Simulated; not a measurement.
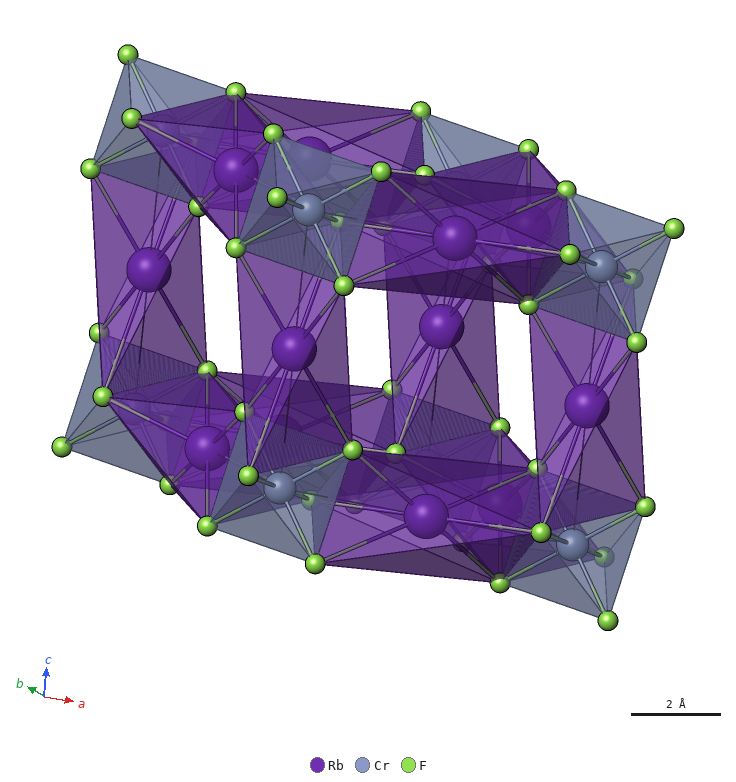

*The input geometry (polyhedral view of the cell of the calculation, seen slightly off an axis; polyhedra are completed across the faces of the cell).*

**Single-point calculation, with input and output: Rb3CrF6**

System: Rb3CrF6 (P-1, 10 atoms in the cell).
Method: DFT PBE, scalar-relativistic, plane waves, PAW, spin-polarised.

The structure derives from a Materials Project entry. Figures and captions count atoms from 1; the log counts them from 0 in places.

**Input file**
```yaml
crystal:
  lattice:
    - [7.029988, 0.0, 0.0]
    - [-1.831502, 6.805414, 0.0]
    - [-1.403922, -1.821713, 6.717628]
  atoms:
    - { symbol: Rb, position: [0.0, 0.0, 0.5] }
    - { symbol: Rb, position: [0.5, 0.0, 0.0] }
    - { symbol: Rb, position: [0.0, 0.5, 0.0] }
    - { symbol: Cr, position: [0.0, 0.0, 0.0], spin: 3.0 }
    - { symbol: F, position: [0.961506, 0.206015, 0.206425] }
    - { symbol: F, position: [0.038494, 0.793985, 0.793575] }
    - { symbol: F, position: [0.196785, 0.93577, 0.195318] }
    - { symbol: F, position: [0.803215, 0.06423, 0.804682] }
    - { symbol: F, position: [0.213727, 0.202285, 0.94225] }
    - { symbol: F, position: [0.786273, 0.797715, 0.05775] }
magnetization:
  spin_polarized: true
basis:
  ecutwfc: 420
  fft_grid_basis: typed
kpoints:
  mp_grid: { grid: [4, 4, 4] }
hamiltonian:
  xc: pbe
  pseudopotentials: { kind: paw }
scf:
  occupations: { method: gaussian, width: 0.05 }
output:
  forces: true
  stress: true
  eigenvalues: true
  bader: true
  write_density: true
  volumetric_format: npy
  populations: true
  elf: true
```

Run on 2 threads of Arm Neoverse N1, 98 GiB of memory available, shared host.

Run as:
```bash
dft run input.yaml --threads 2 --pin off --max-ram 4096MiB --backend cpu --events-out ev --progress --plain --runs-dir out
```

**The program's output**
```
Engine: dft, aarch64-unknown-linux-gnu
Pseudopotentials: kind: paw
Pseudopotential: Rb, paw, valence charge 9, recommended cutoff 420 eV (normal), Rb.paw
Pseudopotential: Cr, paw, valence charge 14, recommended cutoff 420 eV (normal), Cr.paw
Pseudopotential: F, paw, valence charge 7, recommended cutoff 420 eV (normal), F.paw
Functional definition: PBE
  parameter kappa = 0.804
  parameter beta = 0.06672455060314922
  exchange = pbe_x(kappa = kappa, mu = beta*pi^2/3)
  correlation = pbe_c(beta = beta)
Crystal: 10 atoms, lattice volume = 321.385 Å³
Basis set: ecut = 420 eV, 6267 PW (Γ), exchange–correlation on 96×96×96 points (8 copies of the dense FFT grid, shifted against one another)
Bands: 53, of which v1, the nominal top of the filled ones, is band 42 counted from 1 (41 counted from 0)
Symmetry: 2 space group operations
Space group: P-1 (ITA 2), of the structure as read, at distance tolerance 6.8e-5 Å
Magnetic group: BNS 2.4 (UNI 4), of the structure as read, at distance tolerance 6.8e-5 Å
k-points: 36 of 64
Non-local potential: Rb, projectors of the file, l = 0: 3, l = 1: 2, l = 2: 2
Non-local potential: Cr, projectors of the file, l = 0: 3, l = 1: 2, l = 2: 3, l = 3: 1
Non-local potential: F, projectors of the file, l = 0: 2, l = 1: 2, l = 2: 1
PAW form: soft (Blöchl's): semilocal exchange-correlation on the pseudo side does not see the compensation charge
PAW one-centre angular grid: Rb, 110 points (default); XC on 64 Gauss nodes
PAW one-centre angular grid: Cr, 590 points (default); XC on 64 Gauss nodes
PAW one-centre angular grid: F, 110 points (default); XC on 64 Gauss nodes
Initial density: superposition of atomic densities (chi_scale 0.1, normalization cell, long waves kept (reshape's long-wave potential 0.07 eV rms))
Starting moments: Σ|m| = 3 μB on 1 of 10 sites
Initial wavefunctions: pseudopotential atomic-orbital guess
Functional: x = pbe(κ = 0.804, μ = 0.2195149727645171), c = pbe(β = 0.06672455060314922)
SCF iter   1: F=—  HF=-18050.309845 eV  |F-HF|=—  |Δ(HF+E_count)|=         —  Δρ=6.22e-2 (↑6.22e-2 ↓5.21e-2)  dr2=3.50e1  dr2_m=6.16e-1  M=3.000 μB ∫|m|=3.340 μB  β_m=0.30  ethr=3.10e-3  ⟨swp⟩=8.5  Hψ=17109  notcnv=0  defer=22
Mixer restart at iter 1: flushing history
preconditioner: auto → Resta (q_TF=auto, 2.177 Å⁻¹)  ε∞=3.0  [insulator: Δε(μ)=1.693 eV  Ē_g=12.309 eV  σ=0.050 eV  W_gap=1.00  n_scr=50 (ndim 8)  ℏωp=17.2 eV  f_vac=0.386  D(μ)=0.00/eV (n_scr^D=0)  ε∞_Penn≈3.0]
spin=Collinear: Resta preconditioning applied to the charge; magnetization (m = ρ↑ − ρ↓) channel mixes plain (no charge-response kernel on spin).
SCF iter   2: F=—  HF=-18042.183874 eV  |F-HF|=—  |Δ(HF+E_count)|=    8.13e0  Δρ=1.80e-2 (↑1.80e-2 ↓1.47e-2)  dr2=4.58e0  dr2_m=2.08e-1  M=3.000 μB ∫|m|=3.209 μB  β_m=0.34  ethr=3.10e-3  ⟨swp⟩=4.1  Hψ=9063  notcnv=0  defer=394
SCF iter   3: F=—  HF=-18041.177799 eV  |F-HF|=—  |Δ(HF+E_count)|=    1.01e0  Δρ=1.10e-2 (↑1.10e-2 ↓8.69e-3)  dr2=1.79e0  dr2_m=9.24e-2  M=3.000 μB ∫|m|=3.196 μB  β_m=0.59  ethr=3.10e-3  ⟨swp⟩=2.7  Hψ=6714  notcnv=0  defer=421
SCF iter   4: F=—  HF=-18040.688301 eV  |F-HF|=—  |Δ(HF+E_count)|=   4.89e-1  Δρ=3.13e-3 (↑3.13e-3 ↓2.92e-3)  dr2=1.72e-1  dr2_m=1.04e-3  M=3.000 μB ∫|m|=3.170 μB  β_m=0.66  ethr=2.16e-3  ⟨swp⟩=3.3  Hψ=7486  notcnv=0  defer=427
SCF iter   5: F=—  HF=-18040.680315 eV  |F-HF|=—  |Δ(HF+E_count)|=   7.99e-3  Δρ=1.54e-3 (↑1.54e-3 ↓1.22e-3)  dr2=3.51e-2  dr2_m=2.70e-4  M=3.000 μB ∫|m|=3.172 μB  β_m=0.72  ethr=2.07e-4  ⟨swp⟩=3.4  Hψ=7838  notcnv=0  defer=363
SCF iter   6: F=—  HF=-18040.685790 eV  |F-HF|=—  |Δ(HF+E_count)|=   5.47e-3  Δρ=4.66e-4 (↑4.59e-4 ↓4.66e-4)  dr2=5.44e-3  dr2_m=1.31e-5  M=3.000 μB ∫|m|=3.169 μB  β_m=0.86  ethr=4.22e-5  ⟨swp⟩=2.0  Hψ=5938  notcnv=0  defer=363
SCF iter   7: F=—  HF=-18040.690711 eV  |F-HF|=—  |Δ(HF+E_count)|=   4.92e-3  Δρ=7.14e-4 (↑6.94e-4 ↓7.14e-4)  dr2=4.05e-3  dr2_m=8.64e-6  M=3.000 μB ∫|m|=3.168 μB  β_m=0.68  ethr=6.55e-6  ⟨swp⟩=2.6  Hψ=6833  notcnv=0  defer=363
SCF iter   8: F=—  HF=-18040.690429 eV  |F-HF|=—  |Δ(HF+E_count)|=   2.81e-4  Δρ=1.24e-4 (↑1.24e-4 ↓9.30e-5)  dr2=1.52e-4  dr2_m=2.23e-6  M=3.000 μB ∫|m|=3.168 μB  β_m=0.84  ethr=4.88e-6  ⟨swp⟩=2.0  Hψ=6667  notcnv=0  defer=363
SCF iter   9: F=—  HF=-18040.690660 eV  |F-HF|=—  |Δ(HF+E_count)|=   2.30e-4  Δρ=4.98e-5 (↑4.98e-5 ↓4.57e-5)  dr2=3.68e-5  dr2_m=2.25e-7  M=3.000 μB ∫|m|=3.168 μB  β_m=0.92  ethr=1.83e-7  ⟨swp⟩=2.0  Hψ=5630  notcnv=0  defer=363
SCF iter  10: F=—  HF=-18040.690746 eV  |F-HF|=—  |Δ(HF+E_count)|=   8.59e-5  Δρ=2.86e-5 (↑2.86e-5 ↓1.70e-5)  dr2=6.57e-6  dr2_m=1.29e-7  M=3.000 μB ∫|m|=3.168 μB  β_m=0.89  ethr=4.43e-8  ⟨swp⟩=2.0  Hψ=7212  notcnv=0  defer=363
SCF iter  11: F=—  HF=-18040.690745 eV  |F-HF|=—  |Δ(HF+E_count)|=   6.60e-7  Δρ=9.23e-6 (↑9.23e-6 ↓6.93e-6)  dr2=8.55e-7  dr2_m=7.90e-9  M=3.000 μB ∫|m|=3.168 μB  β_m=0.95  ethr=7.92e-9  ⟨swp⟩=2.0  Hψ=5097  notcnv=0  defer=363
SCF iter  12: F=—  HF=-18040.690745 eV  |F-HF|=—  |Δ(HF+E_count)|=   3.51e-8  Δρ=7.67e-6 (↑7.49e-6 ↓7.67e-6)  dr2=4.56e-7  dr2_m=3.68e-10  M=3.000 μB ∫|m|=3.168 μB  β_m=0.74  ethr=1.03e-9  ⟨swp⟩=2.0  Hψ=6732  notcnv=0  defer=363
SCF iter  13: F=-18040.690745 eV  HF=-18040.690745 eV  |F-HF|=9.35e-9  |Δ(HF+E_count)|=   6.90e-8  Δρ=1.23e-6 (↑1.23e-6 ↓7.75e-7)  dr2=1.50e-8  dr2_m=2.42e-10  M=3.000 μB ∫|m|=3.168 μB  ethr=1.20e-10  ⟨swp⟩=12.8  Hψ=20275  notcnv=0
SCF 1 converged in 13 iterations: F = -18040.690745 eV  dr2 = 1.50e-8
  greatest PAW one-centre occupation: 1.000 electrons in one spin orbital (limit 2), on the Cr atom at site 3 (counted from 0), in its partial waves of l = 0
```

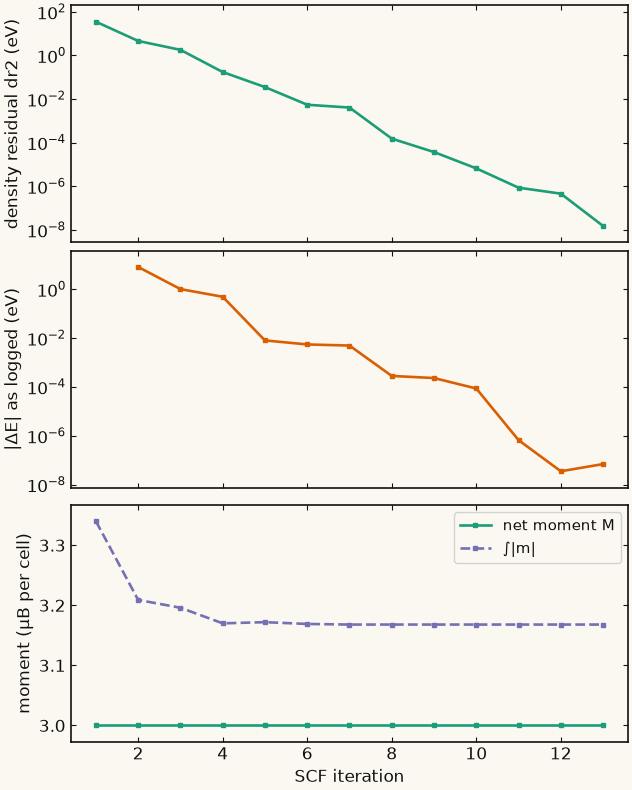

*Convergence of the self-consistent field: density residual dr2, size of the energy change and magnetic moment against the SCF iteration.*

The residual falls at every step. The net moment stays at 3.0 μB per cell.

```
SCF converged after 13 iterations
Magnetization: 3.0000 μB (43.0000 up, 40.0000 down)
Absolute magnetization: 3.1786 μB (∫|ρ↑−ρ↓|, with the PAW one-centre terms)
Spin contamination: 0.0141 ħ² per cell (⟨S²⟩ above its minimum at these occupations)
Per-site moments (μB) at R_I (Å): [(0.0003644432866045364, 1.1443566462656274), (0.0003204238998376029, 1.1361359159870832), (0.00040091377312058445, 1.1351067520734088), (2.396256213067636, 0.8060050247376015), (0.013675991882897741, 0.8098940153710441), (0.01367599188289775, 0.8098940153710439), (0.013338991227760088, 0.8099467179541711), (0.013338991227760163, 0.8099467179541711), (0.015529409227418193, 0.8060050247376015), (0.015529409227418065, 0.8060050247376016)]
Free energy (F): -18040.690745 eV
Harris-Foulkes:  -18040.690745 eV  (|F-HF|=9.35e-9)
Internal energy: -18040.690745 eV  (E = F + TS)
E sigma→0 (E₀):  -18040.690745 eV
Fermi energy:    2.239697 eV
--- Per-component energies (eV) ---
  E_band       = -1055.746869
  E_kinetic    = 2155.682266
  E_local      = -13392.170446  (includes V_loc(G=0)·N_el)
  E_nonlocal   = 1039.549245
  E_hartree    = 5544.378627
  E_xc         = -1011.575563
  E_vxc        = -1203.938206  (∫ρ·V_xc dr)
  E_paw        = -10251.100109  (= ΣΔE_a)
  E_vpaw       = -743.647220  (= ΣTr[D̂ρ^β])
  E_aug_tail   = 0.012852  (compensation charges beyond the density's cutoff)
  E_ewald      = -2125.467618
  E_smearing   = -0.000000  (= −TS)
  E_closure    = 0.000000  (closes the sum)
  Σ components = -18040.690745   (vs F -18040.690745, Δ=0.00e0)
--- Forces (eV/Å), atoms counted from 1 ---
  atom   1  Rb     0.00000000     0.00000000     0.00000000
  atom   2  Rb     0.00000000     0.00000000     0.00000000
  atom   3  Rb     0.00000000     0.00000000     0.00000000
  atom   4  Cr     0.00000000     0.00000000     0.00000000
  atom   5  F      0.05941816    -0.16022170    -0.18899684
  atom   6  F     -0.05941816     0.16022170     0.18899684
  atom   7  F     -0.13267720     0.08386945    -0.12158777
  atom   8  F      0.13267720    -0.08386945     0.12158777
  atom   9  F     -0.16748355    -0.10465103     0.02670400
  atom  10  F      0.16748355     0.10465103    -0.02670400
  max |Σ_I F_I| component: 0.00e0 eV/Å
--- Stress (GPa, compression-positive) ---
       -0.417977       0.260476       0.068615
        0.260475      -0.378267      -0.037167
        0.068614      -0.037167      -0.600428
  P = ⅓ Tr σ = -0.4656 GPa (-4.656 kbar)
--- Band table (eV; the first three rows and the last of 72) ---
  k-point 0 ↑: bands = ["-71.6194", "-42.9723", "-42.9636", "-42.9352", "-24.9173", "-24.8823", "-24.8636", "-21.4911", "-21.2322", "-21.1942", "-21.1703", "-21.1359", "-21.0957", "-9.1912", "-9.1418", "-9.1214", "-9.0391", "-9.0217", "-9.0043", "-8.9414", "-8.9342", "-8.7867", "-4.2573", "-3.9266", "-3.9110", "-3.8510", "-3.8289", "-3.6367", "-3.2670", "-3.2375", "-3.1911", "-2.4093", "-2.3352", "-2.2986", "-2.1862", "-2.1544", "-2.0814", "-2.0625", "-2.0314", "-1.9653", "0.9380", "0.9602", "0.9925", "3.4832", "3.5196", "3.5457", "6.0842", "6.1715", "7.1321", "7.1956", "7.4053", "7.5617", "7.7238"]
  k-point 1 ↑: bands = ["-71.6194", "-42.9723", "-42.9636", "-42.9352", "-24.9119", "-24.8870", "-24.8639", "-21.5026", "-21.2291", "-21.1952", "-21.1609", "-21.1365", "-21.0952", "-9.1799", "-9.1279", "-9.1100", "-9.0477", "-9.0278", "-8.9959", "-8.9501", "-8.9440", "-8.8172", "-4.2459", "-3.9209", "-3.8874", "-3.8063", "-3.7408", "-3.6108", "-3.2935", "-3.2677", "-3.2000", "-2.4684", "-2.3457", "-2.3214", "-2.2591", "-2.1391", "-2.1091", "-2.0668", "-2.0211", "-1.9534", "0.9459", "0.9652", "0.9972", "3.5044", "3.5484", "3.8053", "5.5483", "6.2546", "6.8070", "7.0903", "7.6218", "7.6970", "7.7373"]
  k-point 2 ↑: bands = ["-71.6194", "-42.9723", "-42.9636", "-42.9352", "-24.9008", "-24.8975", "-24.8641", "-21.5133", "-21.2267", "-21.1960", "-21.1512", "-21.1376", "-21.0946", "-9.1714", "-9.0967", "-9.0854", "-9.0741", "-9.0495", "-8.9745", "-8.9632", "-8.9500", "-8.8541", "-4.2343", "-3.9153", "-3.8804", "-3.7813", "-3.6127", "-3.5152", "-3.3720", "-3.3003", "-3.2102", "-2.5148", "-2.4037", "-2.3703", "-2.3209", "-2.1194", "-2.1050", "-2.0720", "-2.0105", "-1.9440", "0.9531", "0.9701", "1.0019", "3.5244", "3.5525", "4.4760", "4.6614", "6.4790", "6.5763", "7.3286", "7.4013", "7.4839", "7.5862"]
  k-point 35 ↓: bands = ["-68.6115", "-40.0599", "-40.0496", "-39.9569", "-24.9010", "-24.8893", "-24.8682", "-21.5248", "-21.1768", "-21.1665", "-21.1160", "-21.1056", "-21.0346", "-9.2010", "-9.1537", "-9.1481", "-9.0630", "-9.0396", "-9.0196", "-8.9343", "-8.9102", "-8.7591", "-4.0904", "-3.6771", "-3.6440", "-3.4354", "-3.3979", "-3.2623", "-3.1613", "-2.9542", "-2.9361", "-2.6859", "-2.4627", "-2.4289", "-2.3588", "-2.3263", "-2.2145", "-1.9053", "-1.8654", "-1.8292", "4.0889", "4.1035", "4.1403", "4.6874", "4.7636", "5.3433", "5.5699", "5.7490", "5.9417", "6.1120", "7.0899", "7.2303", "7.5521"]
--- Löwdin populations: 10 sites ---
  site symbol       q [e]    m [muB]
     0     Rb      8.0976     0.0050
     1     Rb      8.0977     0.0049
     2     Rb      8.0991     0.0053
     3     Cr     12.5124     2.7503
     4      F      7.6360     0.0228
     5      F      7.6360     0.0228
     6      F      7.6370     0.0222
     7      F      7.6370     0.0222
     8      F      7.6313     0.0252
     9      F      7.6313     0.0252
  spilling = 0.004634 (of n_electrons = 83.000000)
--- Bader charges: 10 sites ---
  site symbol  charge [e]  shift [e]    m [muB]
     0     Rb      0.9083     0.0000     0.0023
     1     Rb      0.9049     0.0000     0.0022
     2     Rb      0.9058     0.0000     0.0024
     3     Cr      1.9065     0.0015     2.7878
     4      F     -0.7715     0.0002     0.0336
     5      F     -0.7715     0.0002     0.0336
     6      F     -0.7723     0.0002     0.0333
     7      F     -0.7723     0.0002     0.0333
     8      F     -0.7690     0.0003     0.0358
     9      F     -0.7690     0.0003     0.0358
  estimated error of the sums over rays = 1.7e-4 e
```

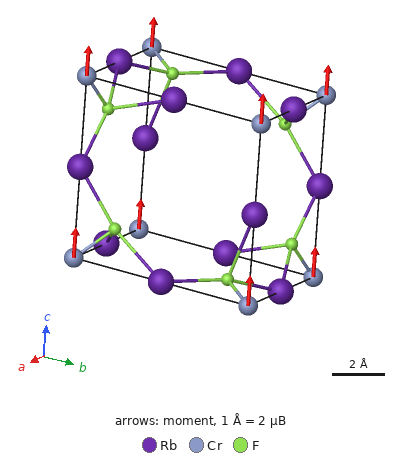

*Magnetic moments of the sites as red arrows (ball-and-stick view of the cell of the calculation, seen slightly off an axis); small moments hardly show. The run is collinear, so the axis drawn is arbitrary.*

Site moments: Cr4 (2.40 μB). They are counted near the atoms and needn't add up to the moment of the cell. Atoms are counted from 1 in the order of the input.

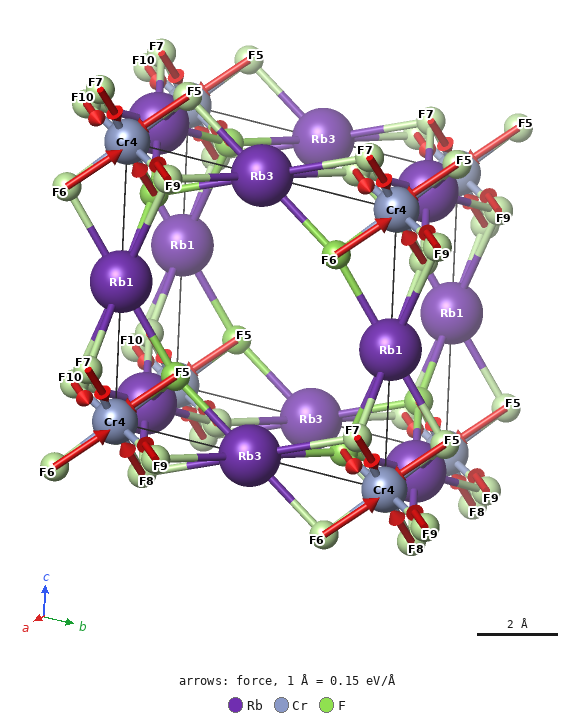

*Forces on the atoms as red arrows (ball-and-stick view of the cell of the calculation, seen slightly off an axis; neighbours outside the cell are drawn fainter; atoms are numbered from 1 in the order of the input).*

The largest act on F5, F6 (0.25 eV/Å); F7, F8, F9, F10 (0.20 eV/Å). The geometry is not a stationary point of this energy.

**Summary**

| quantity | value |
| --- | --- |
| outcome | converged |
| space group (tolerance 0.01 Å) | P-1 (2) |
| electrons treated | 83 |
| free energy | −18040.6907 eV |
| Fermi energy | 2.240 eV |
| gap on the k-point mesh | 2.44 eV |
| net moment of the cell | 3.00 μB |
| integrated absolute moment | 3.18 μB |
| pressure | −0.47 GPa |
| largest force (length of the vector) | 0.255 eV/Å |
| wall time | 3 min (CPU time 5.9 min) |
| peak memory | 1.1 GiB |

Semilocal DFT without U tends to delocalise the d electrons of such compounds and to underestimate the gap.
